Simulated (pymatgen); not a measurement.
# Powder pattern of PbS

PbS is cubic, space group Fm3̄m (No. 225). The X-ray powder pattern was calculated from the crystal structure from 0° to 65° for Mo Kα radiation (0.7107 Å) (kinematic theory, neutral, spherical atoms, B factors of 0.5 to 0.8 Å²). Lines under 0.5 % of the strongest are left out. Each line is drawn as a peak 0.26° wide.

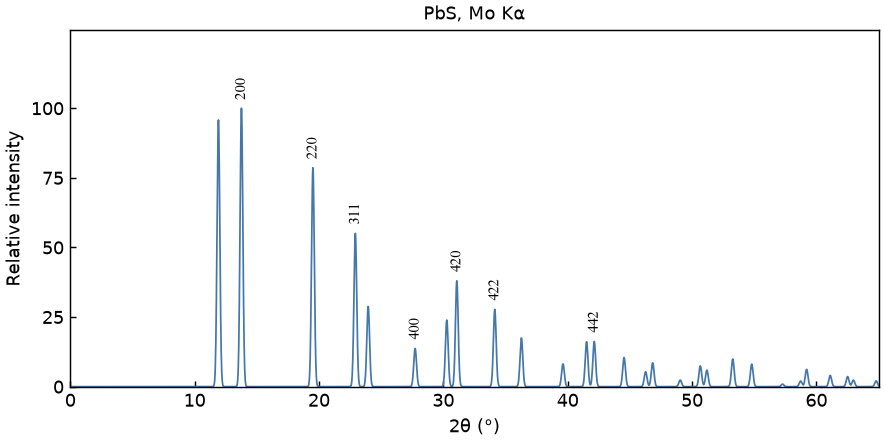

## Read from the plot

1. Where would the line at 22.92° stand with Cu Kα radiation (1.54184 Å)?
2. What d belongs to the highest line, at 2θ = 13.76°?
3. The line at 22.92° is (311). How long is the edge of the cubic cell?

## Answers

1. The spacing stays at 1.788 Å, so sin θ = 1.54184 / (2 × 1.788) = 0.4312 and 2θ = 51.1°.
2. d = λ / (2 sin θ) = 0.7107 / (2 × sin 6.880°) = 2.966 Å; the planes are (200).
3. a = d√11 = 1.788 × 3.317 = 5.93 Å.

Run time: 3.5 s on 1 thread of Arm Neoverse N1, shared host (pymatgen, X-ray powder pattern, PbS).
